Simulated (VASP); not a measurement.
## CeZn3P3: magnetic orders

Wanted: the lowest of several collinear orders of CeZn3P3. The start is a computed cell from the Materials Project.

Method: PBE, DFT+U (Ce f 6 eV), spin-polarised, from parallel moments; plane waves and PAW (Ce, Zn, P), in VASP 6.6.1.

## (1) Set-up

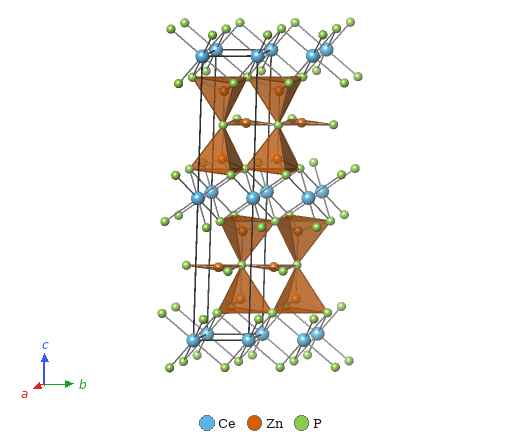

Start, viewed slightly off an axis; cerium blue, zinc orange, phosphorus green. 1×2×1 cells are drawn. Some periodic images of atoms are drawn too.

Structure file:

```cif
data_structure
_symmetry_space_group_name_H-M 'P6_3/mmc'
_symmetry_Int_Tables_number 194
_cell_length_a 4.0276
_cell_length_b 4.0276
_cell_length_c 20.0554
_cell_angle_alpha 90.000
_cell_angle_beta 90.000
_cell_angle_gamma 120.000
_cell_volume 281.75
loop_
_atom_site_label
_atom_site_type_symbol
_atom_site_symmetry_multiplicity
_atom_site_Wyckoff_symbol
_atom_site_fract_x
_atom_site_fract_y
_atom_site_fract_z
_atom_site_occupancy
Ce1 Ce 2 a 0.00000 0.00000 0.50000 1
Zn1 Zn 2 d 0.66667 0.33333 0.25000 1
Zn2 Zn 4 f 0.66667 0.33333 0.63061 1
P1 P 4 f 0.66667 0.33333 0.08854 1
P2 P 2 c 0.66667 0.33333 0.75000 1
```

## (2) Magnetic order

Each run starts from other signs of the moments at the same geometry and cutoff; gentle mixing helps it keep them. Any wave vector in a name is a fraction of the reciprocal vectors of the first cell as typed.

Input file INCAR:

```
SYSTEM = CeZn3P3
PREC = Normal
ENCUT = 350
EDIFF = 1E-06
NELM = 150
ISMEAR = -1
SIGMA = 0.05
LREAL = .FALSE.
ALGO = Normal
GGA = PE
NBANDS = 77
ISPIN = 2
MAGMOM = 1 1 0 0 0 0 0 0 0 0 0 0 0 0
LDAU = .TRUE.
LDAUTYPE = 2
LDAUL = 3 -1 -1
LDAUU = 6 0 0
LDAUJ = 0 0 0
LDAUPRINT = 1
LASPH = .TRUE.
LMAXMIX = 6
AMIX = 0.2
BMIX = 1E-04
AMIX_MAG = 0.8
BMIX_MAG = 1E-04
LORBIT = 11
LWAVE = .FALSE.
LCHARG = .TRUE.
KPAR = 4
```

Input file POSCAR:

```
CeZn3P3
1.0
    4.0276323718      0.0000000000      0.0000000000
   -2.0138161859      3.4880319511      0.0000000000
    0.0000000000      0.0000000000     20.0554294200
Ce Zn P
2 6 6
Direct
    0.0000000000      0.0000000000      0.5000000000
    0.0000000000      0.0000000000      0.0000000000
    0.6666666700      0.3333333300      0.2500000000
    0.3333333300      0.6666666700      0.7500000000
    0.6666666700      0.3333333300      0.6306120500
    0.3333333300      0.6666666700      0.3693879500
    0.3333333300      0.6666666700      0.1306120500
    0.6666666700      0.3333333300      0.8693879500
    0.6666666700      0.3333333300      0.0885404700
    0.3333333300      0.6666666700      0.9114595300
    0.3333333300      0.6666666700      0.5885404700
    0.6666666700      0.3333333300      0.4114595300
    0.6666666700      0.3333333300      0.7500000000
    0.3333333300      0.6666666700      0.2500000000
```

Input file KPOINTS:

```
Automatic mesh
0
Gamma
10 10 2
0 0 0
```

The projector-augmented-wave data sets are Ce, Zn and P (PBE family, release 64).

Started as:

```sh
mpirun -np 4 vasp_std
```

Log:

```text
[banner, memory and clock lines left out]
running    4 mpi-ranks, on    1 nodes
 distrk:  each k-point on    1 cores,    4 groups
 distr:  one band on    1 cores,    1 groups

 POSCAR found type information on POSCAR CeZnP
 POSCAR found :  3 types and      14 ions
 LDA part: xc-table for (Slater+PW92), standard interpolation
 POSCAR, INCAR and KPOINTS ok, starting setup
 FFT: planning ... GRIDC
 FFT: planning ... GRID_SOFT
 FFT: planning ... GRID
 WAVECAR not read
 entering main loop
       N       E                     dE             d eps       ncg     rms          rms(c)
DAV:   1     0.962060304122E+03    0.96206E+03   -0.42391E+04  8624   0.152E+03
DAV:   2     0.152913812906E+03   -0.80915E+03   -0.74030E+03  8879   0.366E+02
DAV:   3    -0.459825406389E+02   -0.19890E+03   -0.19026E+03  9744   0.166E+02
DAV:   4    -0.597388587700E+02   -0.13756E+02   -0.13422E+02 10776   0.463E+01
DAV:   5    -0.606632610793E+02   -0.92440E+00   -0.91749E+00 16352   0.114E+01    0.194E+01
DAV:   6    -0.545904945196E+02    0.60728E+01   -0.10896E+01 12853   0.326E+01    0.130E+01
DAV:   7    -0.544457041431E+02    0.14479E+00   -0.18186E+01 13158   0.212E+01    0.138E+01
DAV:   8    -0.543984323681E+02    0.47272E-01   -0.37281E+00 11229   0.945E+00    0.112E+01
DAV:   9    -0.556675352978E+02   -0.12691E+01   -0.11449E+00 15872   0.617E+00    0.149E+01
DAV:  10    -0.567154627046E+02   -0.10479E+01   -0.36389E+00 14288   0.126E+01    0.176E+01
DAV:  11    -0.565268641125E+02    0.18860E+00   -0.37381E+00 12307   0.110E+01    0.154E+01
DAV:  12    -0.540088685725E+02    0.25180E+01   -0.33333E+00 12368   0.108E+01    0.113E+01
DAV:  13    -0.524818652938E+02    0.15270E+01   -0.24846E+00 12712   0.950E+00    0.781E+00
DAV:  14    -0.537422835729E+02   -0.12604E+01   -0.14870E+00 12984   0.571E+00    0.725E+00
DAV:  15    -0.544136039855E+02   -0.67132E+00   -0.65639E-01 11119   0.338E+00    0.442E+00
DAV:  16    -0.550888107437E+02   -0.67521E+00   -0.16212E+00 14539   0.790E+00    0.172E+00
DAV:  17    -0.551332289275E+02   -0.44418E-01   -0.36257E-01 11856   0.308E+00    0.131E+00
DAV:  18    -0.551346884332E+02   -0.14595E-02   -0.45539E-02 13608   0.111E+00    0.122E+00
DAV:  19    -0.551479485449E+02   -0.13260E-01   -0.43398E-02 13888   0.169E+00    0.146E+00
DAV:  20    -0.551422597570E+02    0.56888E-02   -0.26809E-02 11295   0.716E-01    0.104E+00
DAV:  21    -0.551369637536E+02    0.52960E-02   -0.60323E-03 13931   0.406E-01    0.807E-01
DAV:  22    -0.551357546302E+02    0.12091E-02   -0.12663E-03 15118   0.137E-01    0.714E-01
DAV:  23    -0.551311985405E+02    0.45561E-02   -0.15813E-02 11968   0.556E-01    0.244E-01
DAV:  24    -0.551318179175E+02   -0.61938E-03   -0.39913E-03 13416   0.335E-01    0.112E-01
DAV:  25    -0.551319836061E+02   -0.16569E-03   -0.95433E-04 11936   0.120E-01    0.872E-02
DAV:  26    -0.551320718921E+02   -0.88286E-04   -0.47042E-04 12888   0.114E-01    0.865E-02
DAV:  27    -0.551322688748E+02   -0.19698E-03   -0.12229E-03 13760   0.101E-01    0.791E-02
DAV:  28    -0.551323108346E+02   -0.41960E-04   -0.27927E-04 11840   0.722E-02    0.364E-02
DAV:  29    -0.551323318236E+02   -0.20989E-04   -0.46905E-05 11176   0.223E-02    0.312E-02
DAV:  30    -0.551323720352E+02   -0.40212E-04   -0.62166E-05  9392   0.202E-02    0.346E-02
DAV:  31    -0.551324775815E+02   -0.10555E-03   -0.73439E-04 12112   0.509E-02    0.275E-02
DAV:  32    -0.551325458763E+02   -0.68295E-04   -0.42892E-04 10512   0.368E-02    0.266E-02
DAV:  33    -0.551325995899E+02   -0.53714E-04   -0.34878E-04 11176   0.341E-02    0.360E-02
DAV:  34    -0.551326209567E+02   -0.21367E-04   -0.19410E-04  9304   0.336E-02    0.265E-02
DAV:  35    -0.551326414622E+02   -0.20505E-04   -0.79280E-04 10872   0.606E-02    0.966E-03
DAV:  36    -0.551326586342E+02   -0.17172E-04   -0.13839E-04 10547   0.254E-02    0.875E-03
DAV:  37    -0.551326638716E+02   -0.52374E-05   -0.10760E-05  7264   0.955E-03    0.804E-03
DAV:  38    -0.551326643941E+02   -0.52255E-06   -0.19167E-05  7003   0.131E-02    0.642E-03
DAV:  39    -0.551326651511E+02   -0.75700E-06   -0.30101E-06  7656   0.961E-03
   1 F= -.55132665E+02 E0= -.55088436E+02  d E =-.884581E-01  mag=     2.0040
```

Wall time 7 min (4 MPI ranks of AMD EPYC 7R43, shared host); peak memory 2.1 GiB.

The logs omit lines about the potential files and the build; timing stands in the text.

(Continued in part 2 of 2.)

[Lines on the potential files, build, host, timing and source positions are cut from VASP's logs without a mark.]

[Logs are printed without paths, hosts, clocks, repeated set-up lines and the standing remarks that a program may print on its own settings, such as how far it seeks lower states.]

[Hosts, paths, dates, database ids (printed as entryN), source tags and the programs' standing remarks are cut or masked in the printed files.]

[Runs that stopped without an error message from VASP are left out.]

[In band tables of VASP the shares of atoms and orbitals are scaled to a sum of 1 inside the atoms' spheres.]
